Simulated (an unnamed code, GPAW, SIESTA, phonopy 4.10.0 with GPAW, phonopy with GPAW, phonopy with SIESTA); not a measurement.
**AlN (F-43m): zone-centre modes from displaced atoms**

Is this structure of AlN (F-43m) stable at the zone centre, and do the programs agree?

Program: GPAW 26.7.0. Level of theory: DFT LDA, scalar-relativistic, plane waves, GPAW PAW setups (first level). Results are calculated unless marked as measured.

## Step 1: Set-up

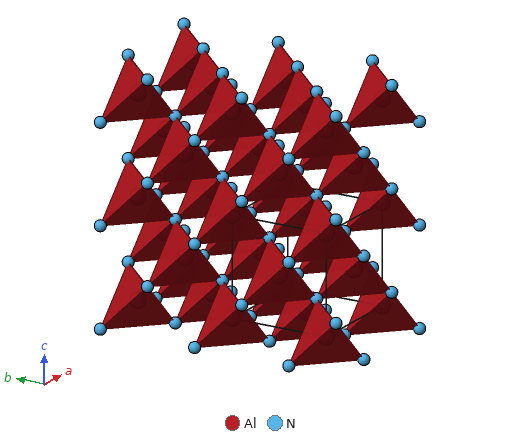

The cell as given, from a free direction (aluminium red, nitrogen blue). 1×2×2 cells are drawn. This picture shows the conventional cell, with its axes. Some periodic images of atoms are drawn too.

Coordinates:

```cif
data_structure
_symmetry_space_group_name_H-M 'P 1'
_symmetry_Int_Tables_number 1
_cell_length_a 3.0886
_cell_length_b 3.0886
_cell_length_c 3.0886
_cell_angle_alpha 60.000
_cell_angle_beta 60.000
_cell_angle_gamma 60.000
_cell_volume 20.83
loop_
_atom_site_label
_atom_site_type_symbol
_atom_site_fract_x
_atom_site_fract_y
_atom_site_fract_z
_atom_site_occupancy
Al1 Al 0.00000 0.00000 0.00000 1
N2 N 0.75000 0.75000 0.75000 1
```

## Step 2: A first look

A cheap run with smearing and empty bands tells whether the crystal has a gap, which sets the smearing width and the k meshes later on.

This step: DFT LDA, scalar-relativistic, plane waves, PAW (unnamed code).

input.yaml

```yaml
crystal:
  lattice:
    - [0.0, 2.1839935596, 2.1839935596]
    - [2.1839935596, 0.0, 2.1839935596]
    - [2.1839935596, 2.1839935596, 0.0]
  atoms:
    - { symbol: Al, position: [0.0, 0.0, 0.0] }
    - { symbol: "N", position: [0.75, 0.75, 0.75] }
kpoints:
  mp_grid: { grid: [8, 8, 8] }
hamiltonian:
  xc: lda
scf:
  occupations: { method: gaussian, width: 0.1 }
output:
  forces: true
  stress: true
  eigenvalues: true
```

Launch:

```bash
$ dft run input.yaml --threads 4 --pin off --max-ram 9216MiB --backend cpu --events-out ev --progress --plain --runs-dir out
```

Numbers of over 12 decimals in the logs are rounded to 6 here.

Log:

```text
Engine: dft, x86_64-unknown-linux-gnu
Pseudopotentials: kind: paw
Pseudopotential: Al, paw, valence charge 3, recommended cutoff 420 eV (normal), Al.paw
Pseudopotential: N, paw, valence charge 5, recommended cutoff 420 eV (normal), N.paw
Functional definition: SPW92
  exchange = slater_x
  correlation = pw_c
Crystal: 2 atoms, lattice volume = 20.835 Å³
Basis set: ecut = 420 eV, 411 PW (Γ)
Bands: 8, of which v1, the nominal top of the filled ones, is band 4 counted from 1 (3 counted from 0)
Symmetry: 24 space group operations
Space group: F-43m (ITA 216), of the structure as read, at distance tolerance 2.8e-5 Å
k-points: 29 of 512 (time reversal used)
Non-local potential: Al, projectors of the file, l = 0: 2, l = 1: 2, l = 2: 1
Non-local potential: N, projectors of the file, l = 0: 2, l = 1: 2, l = 2: 1
PAW form: soft (Blöchl's): semilocal exchange-correlation on the pseudo side does not see the compensation charge
[...]
E_ewald      = -296.603555
  E_core_change = 0.135761  (= ΣΔE_core)
  E_smearing   = -0.000000  (= −TS)
  E_closure    = -0.000000  (closes the sum)
  Σ components = -889.807438   (vs F -889.807438, Δ=0.00e0)
--- Forces (eV/Å), atoms counted from 1 ---
  atom   1  Al    -0.00000000     0.00000000     0.00000000
  atom   2  N      0.00000000    -0.00000000    -0.00000000
  max |Σ_I F_I| component: 2.13e-16 eV/Å
--- Stress (GPa, compression-positive) ---
       -3.604375       0.000000      -0.000000
       -0.000000      -3.604375       0.000000
       -0.000000       0.000000      -3.604375
  P = ⅓ Tr σ = -3.6044 GPa (-36.044 kbar)
--- Band table (eV; the first three rows and the last of 29) ---
  k-point 0: bands = ["-8.1394", "6.6761", "6.6761", "6.6761", "10.9052", "19.0345", "19.0345", "19.0345"]
  k-point 1: bands = ["-7.9076", "5.5048", "6.5973", "6.5973", "11.8249", "18.4704", "19.2041", "19.2041"]
  k-point 2: bands = ["-7.2692", "3.4189", "6.4191", "6.4191", "13.1019", "17.4843", "18.8105", "18.8105"]
  k-point 28: bands = ["-5.3067", "2.8612", "3.2064", "3.9586", "12.6399", "17.9144", "18.5093", "18.6516"]
[key lines of the parts left out:]
SCF converged after 6 iterations
Free energy (F): -889.807438 eV
Fermi energy:    8.297900 eV
```

Elapsed: 1.2 s, on 4 threads of Intel Xeon 6975P-C (Granite Rapids), shared host; peak memory 0.32 GiB; 1.6 s of CPU time.

Worked out from the results:

```yaml
pressure: -3.604 GPa
gap_on_the_k_mesh: 3.244 eV
volume_per_atom: 10.42 Å³
```

A gap of 3.2 eV opens on this mesh, so the crystal is taken as an insulator; the start stands at -3.6 GPa.

## Step 3: The level's own cell, GPAW LDA

A level has its own equilibrium cell, which is sought here; levels that aren't relaxed below take the first one's cell. Plane waves don't move with the atoms and converge with the cutoff; the PAW setups add fixed atomic parts.

This step: DFT LDA, scalar-relativistic, plane waves, GPAW PAW setups (GPAW 26.7.0).

relax.py

```python
import os
import numpy as np
from ase.io import read, write
from gpaw import GPAW, PW, FermiDirac
from ase.constraints import FixSymmetry
from ase.optimize import BFGS
from ase.filters import FrechetCellFilter

def calculator(label):
    return GPAW(mode=PW(850), xc='LDA', kpts={'size': (8, 8, 8), 'gamma': True}, occupations=FermiDirac(0.01),
                convergence={'forces': 1e-4, 'density': 1e-7}, maxiter=200, txt=label + '.txt')

atoms = read('POSCAR')
atoms.set_constraint(FixSymmetry(atoms, symprec=1e-3))
atoms.calc = calculator('relax')
opt = BFGS(FrechetCellFilter(atoms), trajectory='relax.traj')
if not opt.run(fmax=0.002, steps=80):
    raise RuntimeError('relaxation not converged')
print('cell', atoms.cell.cellpar().round(4), 'volume per atom', round(atoms.get_volume() / len(atoms), 4))
```

POSCAR

```
Al N 
 1.0000000000000000
     0.0000000000000000    2.1839935596000002    2.1839935596000002
     2.1839935596000002    0.0000000000000000    2.1839935596000002
     2.1839935596000002    2.1839935596000002    0.0000000000000000
 Al  N  
   1   1
Direct
  0.0000000000000000  0.0000000000000000 -0.0000000000000000
  0.7500000000000000  0.7500000000000000  0.7500000000000000
```

Launch:

```bash
$ mpirun -n 4 gpaw python relax.py
```

Log:

```text
[clock times left out]
Step          Energy          fmax
BFGS:    0      -16.394378        0.162665
BFGS:    1      -16.395166        0.115939
BFGS:    2      -16.395708        0.001420
cell [ 3.0762  3.0762  3.0762 60.     60.     60.    ] volume per atom 10.2916
cell [ 3.0762  3.0762  3.0762 60.     60.     60.    ] volume per atom 10.2916
cell [ 3.0762  3.0762  3.0762 60.     60.     60.    ] volume per atom 10.2916
cell [ 3.0762  3.0762  3.0762 60.     60.     60.    ] volume per atom 10.2916
```

Hardware: 4 MPI ranks.

Step by step:

| step | energy less that of the first step (eV) | volume (Å³) |
| --- | --- | --- |
| 1 | 0.0000 | 20.83 |
| 2 | -0.0008 | 20.76 |
| 3 | -0.0013 | 20.58 |

| conventional cell, symmetrised | before | after | change |
| --- | --- | --- | --- |
| a (Å) | 4.368 | 4.350 | -0.4 % |
| b (Å) | 4.368 | 4.350 | -0.4 % |
| c (Å) | 4.368 | 4.350 | -0.4 % |
| volume (Å³/atom) | 10.42 | 10.29 | -1.2 % |

Final coordinates:

```xyz
2
Lattice="0.0000 2.1752 2.1752 2.1752 0.0000 2.1752 2.1752 2.1752 0.0000" Properties=species:S:1:pos:R:3 pbc="T T T"
Al    0.0000    0.0000    0.0000
N     3.2628    3.2628    3.2628
```

Numbers from this step:

```yaml
volume_per_atom: 10.29 Å³
```

The cutoff is raised for this step, since the stress converges more slowly than the forces and a low one would shrink the cell.

## Step 4: Displaced cells, GPAW LDA (own cell)

At the zone centre all cells move alike, so single atoms of the unit cell are moved, by 0.02 Å along the few directions that symmetry leaves unlike.

forces.py

```python
import os
import numpy as np
from ase.io import read, write
from gpaw import GPAW, PW, FermiDirac
from glob import glob
from ase.parallel import parprint, world

def calculator(label):
    return GPAW(mode=PW(600), xc='LDA', kpts={'size': (8, 8, 8), 'gamma': True}, occupations=FermiDirac(0.01),
                convergence={'forces': 1e-4, 'density': 1e-7}, maxiter=200, txt=label + '.txt')

forces = []
for name in sorted(glob('POSCAR-*')):
    atoms = read(name, format='vasp')
    atoms.calc = calculator(name.replace('POSCAR', 'disp'))
    forces.append(atoms.get_forces())
    parprint(name, 'energy', round(atoms.get_potential_energy(), 6), 'eV  largest force', round(float(abs(forces[-1]).max()), 5), 'eV/A', flush=True)
if world.rank == 0:
    np.save('forces.npy', np.array(forces))
```

POSCAR

```
Al N 
 1.0000000000000000
     0.0000000000000000    2.1751774999999989    2.1751774999999998
     2.1751774999999993    0.0000000000000000    2.1751774999999993
     2.1751774999999993    2.1751774999999989    0.0000000000000000
 Al  N  
   1   1
Direct
  0.0000000000000000  0.0000000000000000  0.0000000000000000
  0.7500000000000001  0.7500000000000000  0.7500000000000000
```

displace.py

```python
import phonopy
from phonopy.interface.calculator import read_crystal_structure, write_supercells_with_displacements

cell, info = read_crystal_structure('POSCAR', interface_mode='vasp')
ph = phonopy.Phonopy(cell, supercell_matrix=[1, 1, 1], primitive_matrix='P')
ph.generate_displacements(distance=0.02)
write_supercells_with_displacements('vasp', ph.supercell, ph.supercells_with_displacements)
ph.save('phonopy_disp.yaml')
print(len(ph.supercells_with_displacements), 'displaced supercells of', len(ph.supercell), 'atoms')
```

Launch:

```bash
$ python displace.py
$ mpirun -n 4 gpaw python forces.py
```

Log:

```text
POSCAR-001 energy -16.204191 eV  largest force 0.21461 eV/A
POSCAR-002 energy -16.204191 eV  largest force 0.21462 eV/A
```

Worked out from the results:

- net force left over, by displaced cell: 0, 2.00e-5 eV/Å

The largest force component is 0.21 eV/Å. The forces are taken at 600 eV, well under the cutoff of the relaxation, so they carry a larger basis error.

## Step 5: Force constants by phonopy, GPAW LDA (own cell)

Forces over shifts give the constants, symmetry fills in the rest, and the drift of the forces is removed so that the acoustic modes vanish at Γ.

phonons.py

```python
import numpy as np
import phonopy

ph = phonopy.load('phonopy_disp.yaml', produce_fc=False, is_nac=False)
f = np.load('forces.npy')
ph.forces = f - f.mean(axis=1, keepdims=True)
ph.produce_force_constants()
ph.symmetrize_force_constants()
ph.run_qpoints([[0, 0, 0]])
print('THz', np.round(ph.qpoints.frequencies[0], 3))
ph.set_irreps([0, 0, 0], degeneracy_tolerance=0.05)
ph.show_irreps()
```

Launch:

```bash
$ python phonons.py
```

Log:

```text
THz [-0.    -0.     0.    20.056 20.056 20.056]

-------------------------------
  Irreducible representations
-------------------------------
q-point: [0. 0. 0.]
Point group: -43m
Point group at q-point: -43m

Original rotation matrices:

     1         2         3         4         5         6
 --------  --------  --------  --------  --------  --------
  1  0  0   0  1  0   0  0  1  -1 -1 -1  -1 -1 -1   1  0  0
  0  1  0   0  0  1  -1 -1 -1   1  0  0   0  0  1  -1 -1 -1
  0  0  1  -1 -1 -1   1  0  0   0  1  0   0  1  0   0  0  1

     7         8         9        10        11        12
 --------  --------  --------  --------  --------  --------
  0  1  0   0  0  1  -1 -1 -1   1  0  0   0  1  0   0  0  1
  1  0  0   0  1  0   1  0  0   0  1  0   0  0  1  -1 -1 -1
 -1 -1 -1   1  0  0   0  0  1  -1 -1 -1   1  0  0   0  1  0

    13        14        15        16        17        18
 --------  --------  --------  --------  --------  --------
  1  0  0   0  1  0   0  0  1  -1 -1 -1   0  1  0   0  0  1
 -1 -1 -1   1  0  0   0  1  0   0  0  1  -1 -1 -1   1  0  0
  0  1  0   0  0  1  -1 -1 -1   1  0  0   0  0  1  -1 -1 -1

    19        20        21        22        23        24
 --------  --------  --------  --------  --------  --------
 -1 -1 -1   1  0  0   0  0  1  -1 -1 -1   1  0  0   0  1  0
  0  1  0   0  0  1   1  0  0   0  1  0   0  0  1  -1 -1 -1
  1  0  0   0  1  0   0  1  0   0  0  1  -1 -1 -1   1  0  0

Transformation matrix:

 0.000  0.500  0.500
-0.500 -0.500  0.000
 0.500  0.000  0.500

Rotation matrices after transformation matrix:

     E        S4        C2        S4        C2        sgd
 --------  --------  --------  --------  --------  --------
  1  0  0   0  1  0  -1  0  0   0 -1  0   1  0  0   0  1  0
  0  1  0  -1  0  0   0 -1  0   1  0  0   0 -1  0   1  0  0
  0  0  1   0  0 -1   0  0  1   0  0 -1   0  0 -1   0  0  1

    C2        sgd       C3        sgd       C3        S4
 --------  --------  --------  --------  --------  --------
 -1  0  0   0 -1  0   0  0  1   0  0 -1   0  0  1   0  0 -1
  0  1  0  -1  0  0   1  0  0   0  1  0  -1  0  0   0 -1  0
  0  0 -1   0  0  1   0  1  0  -1  0  0   0 -1  0   1  0  0

    C3        sgd       C3        S4        C3        S4
 --------  --------  --------  --------  --------  --------
  0  0 -1   0  0  1   0  0 -1   0  0  1   0  1  0  -1  0  0
  1  0  0   0  1  0  -1  0  0   0 -1  0   0  0  1   0  0 -1
  0 -1  0   1  0  0   0  1  0  -1  0  0   1  0  0   0  1  0

    C3        sgd       C3        sgd       C3        S4
 --------  --------  --------  --------  --------  --------
  0 -1  0   1  0  0   0 -1  0   1  0  0   0  1  0  -1  0  0
  0  0  1   0  0 -1   0  0 -1   0  0  1   0  0 -1   0  0  1
 -1  0  0   0 -1  0   1  0  0   0  1  0  -1  0  0   0 -1  0

Character table:

  1 (  -0.000): T2
    ( 3,   0.0) ( 1, 180.0) ( 1, 180.0) ( 1, 180.0) ( 1, 180.0) ( 1,   0.0)
    ( 1, 180.0) ( 1,   0.0) ( 0,   0.0) ( 1,   0.0) ( 0,   0.0) ( 1, 180.0)
    ( 0,   0.0) ( 1,   0.0) ( 0,   0.0) ( 1, 180.0) ( 0,   0.0) ( 1, 180.0)
    ( 0,   0.0) ( 1,   0.0) ( 0,   0.0) ( 1,   0.0) ( 0,   0.0) ( 1, 180.0)

  4 (  20.056): T2
    ( 3,   0.0) ( 1, 180.0) ( 1, 180.0) ( 1, 180.0) ( 1, 180.0) ( 1,   0.0)
    ( 1, 180.0) ( 1,   0.0) ( 0,   0.0) ( 1,   0.0) ( 0,   0.0) ( 1, 180.0)
    ( 0,   0.0) ( 1,   0.0) ( 0,   0.0) ( 1, 180.0) ( 0,   0.0) ( 1, 180.0)
    ( 0,   0.0) ( 1,   0.0) ( 0,   0.0) ( 1,   0.0) ( 0,   0.0) ( 1, 180.0)
```

Numbers from this step:

```
highest optical zone-centre mode (no LO-TO term) : 669 cm⁻¹
lowest optical zone-centre mode                  : 669 cm⁻¹
```

No LO-TO term; unit eigenvectors of the mass-weighted matrix. The modes at Γ (shares of kinetic energy by element, %):

| mode | frequency (cm⁻¹) | symmetry | Al % | N % |
| --- | --- | --- | --- | --- |
| 1 | 0.0 | T2 | 66 | 34 |
| 2 | 0.0 | T2 | 66 | 34 |
| 3 | 0.0 | T2 | 66 | 34 |
| 4 | 669.0 | T2 | 34 | 66 |
| 5 | 669.0 | T2 | 34 | 66 |
| 6 | 669.0 | T2 | 34 | 66 |

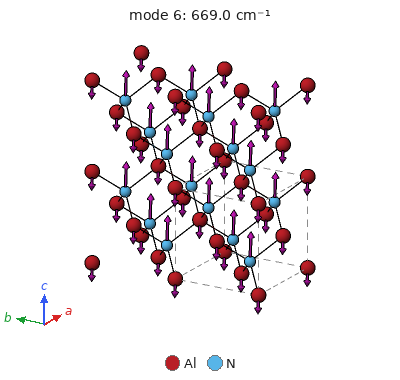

Displacement patterns of mode 6 at Γ; arrows are exaggerated. Bonds to atoms that aren't drawn are left out. 1×2×2 conventional cells are drawn. Some periodic images of atoms are drawn too.

The lowest optical mode at Γ lies at 669 cm⁻¹.

## Step 6: Relaxing the cell, SIESTA LDA DZP

A level has its own equilibrium cell, which is sought here; levels that aren't relaxed below take the first one's cell. Strictly confined atomic orbitals (DZP) keep the basis small; forces then carry an error of the basis and a ripple from the real-space grid.

This step: DFT LDA, numerical atomic orbitals (DZP), PseudoDojo norm-conserving pseudopotentials converted to PSML (SIESTA 5.4.2).

relax.py

```python
import os
import numpy as np
from ase.io import read, write
from ase.units import Rydberg
from ase.calculators.siesta import Siesta
from ase.calculators.siesta.parameters import Species
from ase.constraints import FixSymmetry
from ase.optimize import BFGS
from ase.filters import FrechetCellFilter

def calculator(label):
    return Siesta(label='siesta', directory=label, command='mpirun -n 4 siesta < PREFIX.fdf > PREFIX.out', xc='PW92', basis_set='DZP',
                  energy_shift=0.005 * Rydberg, mesh_cutoff=800 * Rydberg, spin='non-polarized', pseudo_path=os.path.abspath('pseudo'), symlink_pseudos=True,
                  species=[Species(symbol=e, basis_set='DZP', pseudopotential=e + '.psml') for e in ['Al', 'N']],
                  fdf_arguments={'kgrid.MonkhorstPack': ['8 0 0 0.0', '0 8 0 0.0', '0 0 8 0.0'], 'SCF.DM.Tolerance': 1e-6, 'MaxSCFIterations': 200, 'SCF.MustConverge': True,
                                 'ElectronicTemperature': '0.01 eV', 'SCF.Mixer.Weight': 0.2, 'SCF.Mixer.History': 8, 'Diag.ParallelOverK': True,
                                 'Grid.CellSampling': ['0.5 0.5 0.0', '0.5 0.0 0.5', '0.0 0.5 0.5']})

atoms = read('POSCAR')
atoms.set_constraint(FixSymmetry(atoms, symprec=1e-3))
atoms.calc = calculator('relax')
opt = BFGS(FrechetCellFilter(atoms), trajectory='relax.traj')
if not opt.run(fmax=0.002, steps=80):
    raise RuntimeError('relaxation not converged')
print('cell', atoms.cell.cellpar().round(4), 'volume per atom', round(atoms.get_volume() / len(atoms), 4))
```

POSCAR is that of step 4.

Launch:

```bash
$ python relax.py
```

Log:

```text
[clock times left out]
Step          Energy          fmax
BFGS:    0     -349.077548        0.029099
BFGS:    1     -349.077580        0.020975
BFGS:    2     -349.077618        0.000038
cell [ 3.0739  3.0739  3.0739 60.     60.     60.    ] volume per atom 10.2687
```

Hardly anything moved in the relaxation; the energy changed by under 0.2 meV an atom.

Numbers from this step:

- volume per atom: 10.27 Å³

Its volume is 0.2 % below that of the first level.

## Step 7: Forces on displaced atoms, SIESTA LDA DZP (own cell)

forces.py

```python
import os
import numpy as np
from ase.io import read, write
from ase.units import Rydberg
from ase.calculators.siesta import Siesta
from ase.calculators.siesta.parameters import Species
from glob import glob

def calculator(label):
    return Siesta(label='siesta', directory=label, command='mpirun -n 4 siesta < PREFIX.fdf > PREFIX.out', xc='PW92', basis_set='DZP',
                  energy_shift=0.005 * Rydberg, mesh_cutoff=800 * Rydberg, spin='non-polarized', pseudo_path=os.path.abspath('pseudo'), symlink_pseudos=True,
                  species=[Species(symbol=e, basis_set='DZP', pseudopotential=e + '.psml') for e in ['Al', 'N']],
                  fdf_arguments={'kgrid.MonkhorstPack': ['8 0 0 0.0', '0 8 0 0.0', '0 0 8 0.0'], 'SCF.DM.Tolerance': 1e-6, 'MaxSCFIterations': 200, 'SCF.MustConverge': True,
                                 'ElectronicTemperature': '0.01 eV', 'SCF.Mixer.Weight': 0.2, 'SCF.Mixer.History': 8, 'Diag.ParallelOverK': True,
                                 'Grid.CellSampling': ['0.5 0.5 0.0', '0.5 0.0 0.5', '0.0 0.5 0.5']})

forces = []
for name in sorted(glob('POSCAR-*')):
    atoms = read(name, format='vasp')
    atoms.calc = calculator(name.replace('POSCAR', 'disp'))
    forces.append(atoms.get_forces())
    print(name, 'energy', round(atoms.get_potential_energy(), 6), 'eV  largest force', round(float(abs(forces[-1]).max()), 5), 'eV/A', flush=True)
np.save('forces.npy', np.array(forces))
```

POSCAR

```
Al N 
 1.0000000000000000
     0.0000000000000000    2.1735588000000003    2.1735587999999999
     2.1735587999999999    0.0000000000000000    2.1735587999999995
     2.1735587999999999    2.1735588000000003    0.0000000000000000
 Al  N  
   1   1
Direct
  0.0000000000000000  0.0000000000000000 -0.0000000000000000
  0.7500000000000001  0.7500000000000000  0.7499999999999999
```

displace.py is that of step 4.

Launch:

```bash
$ python displace.py
$ python forces.py
```

Log:

```text
POSCAR-001 energy -349.07459 eV  largest force 0.21409 eV/A
POSCAR-002 energy -349.074592 eV  largest force 0.21406 eV/A
```

Numbers from this step:

```yaml
net_force_left_over_by_displaced_cell: 4.00e-5, 1.20e-4 eV/Å
```

The largest force component is 0.21 eV/Å.

(Part 1 of 2 ends here.)

[Host names and launcher messages were left out of these logs when they were recorded.]

[Logs are printed without paths, hosts, clocks, repeated set-up lines and the standing remarks that a program may print on its own settings, such as how far it seeks lower states.]

[Hosts, paths, dates, database ids (printed as entryN), source tags and the programs' standing remarks are cut or masked in the printed files.]
